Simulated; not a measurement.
# Energy along a hop: V_O in KTaO₃

An O vacancy in KTaO₃ (Pm3̄m), in a supercell of 40 atoms with charge +2. A path for an O atom between two relaxed sites was found by the nudged elastic band method with three images, the highest of which climbs to the saddle (PBEsol). Points are images; the line only guides the eye.

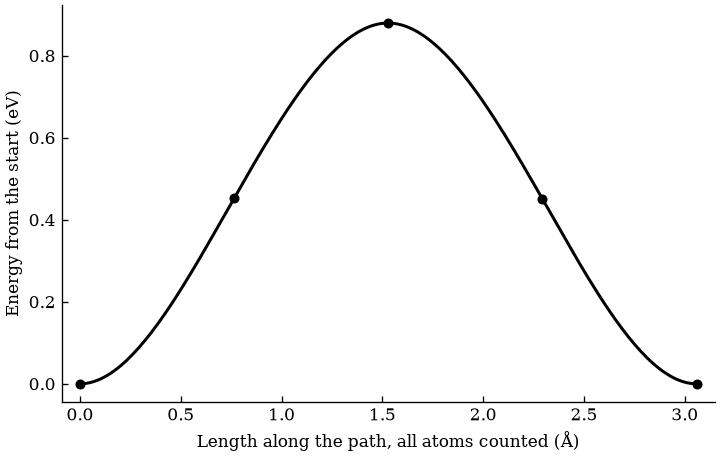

The barrier is 0.88 eV, the same both ways to within 0.01 eV. At the highest image the moving O atom is 1.79 Å from its nearest neighbour, a Ta atom, against 1.97 Å at the start. With an assumed attempt frequency of 10¹³ per second, that means about 2.9 × 10⁷ hops per second at 800 K. Charged cells stand in a uniform background.

Unless a measurement is named, the values are calculated.

The run (nudged elastic band, PBEsol, K8Ta8O23, 39 atoms, charge +2, k-mesh 1×1×1, cutoff 420 eV) took 3.2 min on 8 threads of Arm Neoverse N1, shared host.
